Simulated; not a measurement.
## Run report: C$_{7}$H$_{21}$N$_{3}$Sn, single-point calculation

- system: C$_{7}$H$_{21}$N$_{3}$Sn (SnMe(NMe2)3)
- method: RKS PBE0-D4/def2-SVP

The geometry comes from this level: PBE-D4/def2-SVP.

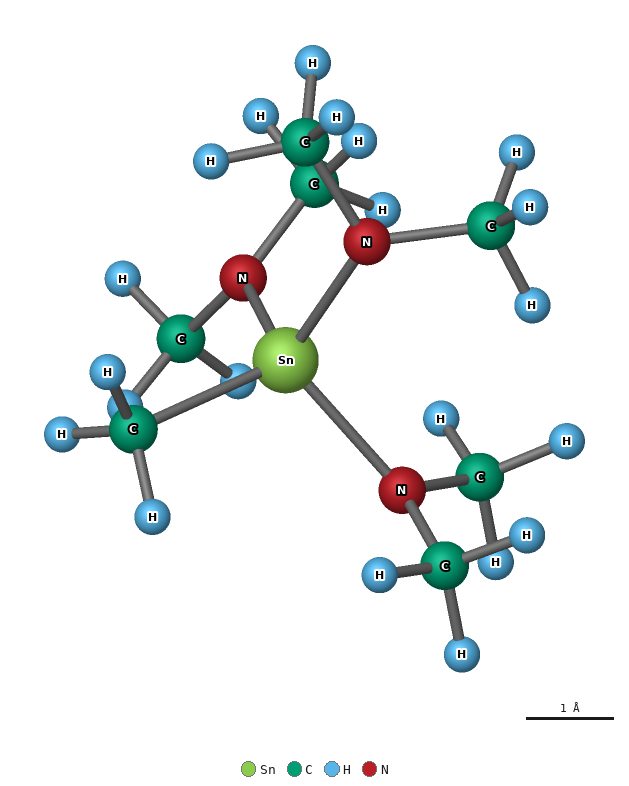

The input geometry (ball-and-stick view, seen at a tilt). Sticks mark near contacts. Bond lengths as drawn: C–H 1.11 to 1.12 Å, C–N 1.44 to 1.45 Å, C–Sn 2.15 Å and N–Sn 2.06 Å.

Input:
```yaml
crystal:
  periodic: [false, false, false]
  atoms:
    - {symbol: Sn, position_ang: [0.005934, -0.002490, 0.721737]}
    - {symbol: C, position_ang: [0.021885, -0.009479, 2.876004]}
    - {symbol: H, position_ang: [-0.675569, 0.763205, 3.251104]}
    - {symbol: H, position_ang: [1.044789, 0.208851, 3.236839]}
    - {symbol: H, position_ang: [-0.295485, -1.003842, 3.243025]}
    - {symbol: N, position_ang: [1.921497, -0.184272, -0.027337]}
    - {symbol: C, position_ang: [2.951097, 0.755171, 0.353181]}
    - {symbol: C, position_ang: [2.122665, -0.807962, -1.316050]}
    - {symbol: H, position_ang: [3.953554, 0.261198, 0.385158]}
    - {symbol: H, position_ang: [2.761293, 1.164883, 1.367954]}
    - {symbol: H, position_ang: [3.050154, 1.630959, -0.341636]}
    - {symbol: H, position_ang: [1.297769, -1.516458, -1.536710]}
    - {symbol: H, position_ang: [2.178903, -0.082548, -2.170913]}
    - {symbol: H, position_ang: [3.074888, -1.393291, -1.334558]}
    - {symbol: N, position_ang: [-0.800451, 1.755489, -0.001248]}
    - {symbol: C, position_ang: [-0.370090, 2.257858, -1.286783]}
    - {symbol: C, position_ang: [-2.126077, 2.172524, 0.393983]}
    - {symbol: H, position_ang: [-1.032649, 1.954666, -2.140759]}
    - {symbol: H, position_ang: [0.654306, 1.900677, -1.519451]}
    - {symbol: H, position_ang: [-0.339429, 3.375329, -1.291411]}
    - {symbol: H, position_ang: [-2.378844, 1.790514, 1.405827]}
    - {symbol: H, position_ang: [-2.199315, 3.287173, 0.440516]}
    - {symbol: H, position_ang: [-2.938948, 1.829116, -0.299484]}
    - {symbol: N, position_ang: [-1.120051, -1.571264, -0.009086]}
    - {symbol: C, position_ang: [-0.819870, -2.932041, 0.372334]}
    - {symbol: C, position_ang: [-1.778650, -1.436486, -1.289032]}
    - {symbol: H, position_ang: [-1.750079, -3.550463, 0.419946]}
    - {symbol: H, position_ang: [-0.355778, -2.970073, 1.380708]}
    - {symbol: H, position_ang: [-0.122469, -3.460308, -0.330586]}
    - {symbol: H, position_ang: [-1.979307, -0.368060, -1.511111]}
    - {symbol: H, position_ang: [-1.192050, -1.853375, -2.150584]}
    - {symbol: H, position_ang: [-2.763630, -1.965202, -1.291578]}
basis:
  gaussian: {orbitals: def2-SVP, initial_orbitals: start.molden}
hamiltonian: {xc: pbe0, dispersion: d4}
scf: {omitted_lower_state_checks: [starts]}
output: {orbitals: {seedname: orbitals}}
```

Hardware: 4 threads of Intel Xeon, 31 GiB of memory available, shared host.

Command:
```bash
dft run in.yaml --threads 4 --pin off --events-out ev --progress --plain --max-ram 6963MiB
```

Output:
```
Functional definition: PBE0
  name "PBE0"
  cite "Adamo & Barone, J. Chem. Phys. 110, 6158 (1999) doi:10.1063/1.478522"
  cite "Perdew, Burke & Ernzerhof, Phys. Rev. Lett. 77, 3865 (1996) doi:10.1103/PhysRevLett.77.3865"
  parent pbe
  parameter a = 0.25
  parameter kappa = 0.804
  parameter beta = 0.06672455060314922
  exchange = (1 - a)*pbe_x(kappa = kappa, mu = beta*pi^2/3) + a*exact_x
  correlation = pbe_c(beta = beta)
these checks for a lower state are left out or cut short: starts
3194 factors; their error is unknown
mean field evaluation 1: about -17878.6927 eV, gradient 2.6e1 eV
mean field evaluation 2: about -17879.1014 eV, gradient 5.1e-1 eV
mean field evaluation 4: about -17879.1189 eV, gradient 1.6e-3 eV
mean field -17879.11893397 eV, -657.0455019212 hartree, gradient 2.3e-5 eV, S^2 0.000000; 0 other end points of the search recorded, 0 dependent functions left out
reference -17879.11897332 eV, -657.0455033674 hartree; 53, 53 occupied and 218, 218 virtual orbitals, 3194 factors
Total energy: -17879.91570713 eV, -657.0747827949 hartree
Checks for a lower state left out: starts
```

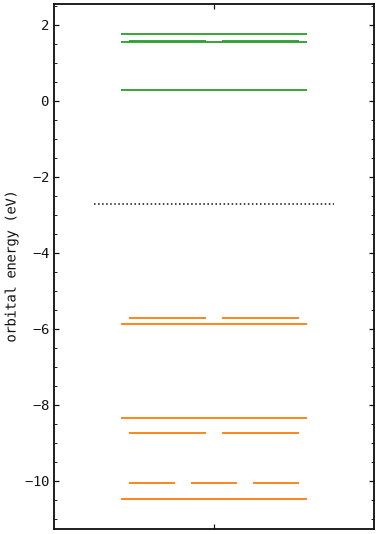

Orbital energies near the frontier; the dotted line parts filled from empty levels, and levels within 0.02 eV of each other stand side by side. Highest filled −5.73 eV, lowest empty 0.29 eV, 6.02 eV apart.

Key numbers:

```tsv
quantity	value
outcome	converged
total energy	−17879.9157 eV
mean-field energy	−17879.1190 eV
dispersion energy	−0.7967 eV
SCF solution under orbital rotations	stable
HOMO	−5.73 eV
LUMO	0.29 eV
wall time	8.5 s (CPU time 32 s)
peak memory	1.7 GiB
```
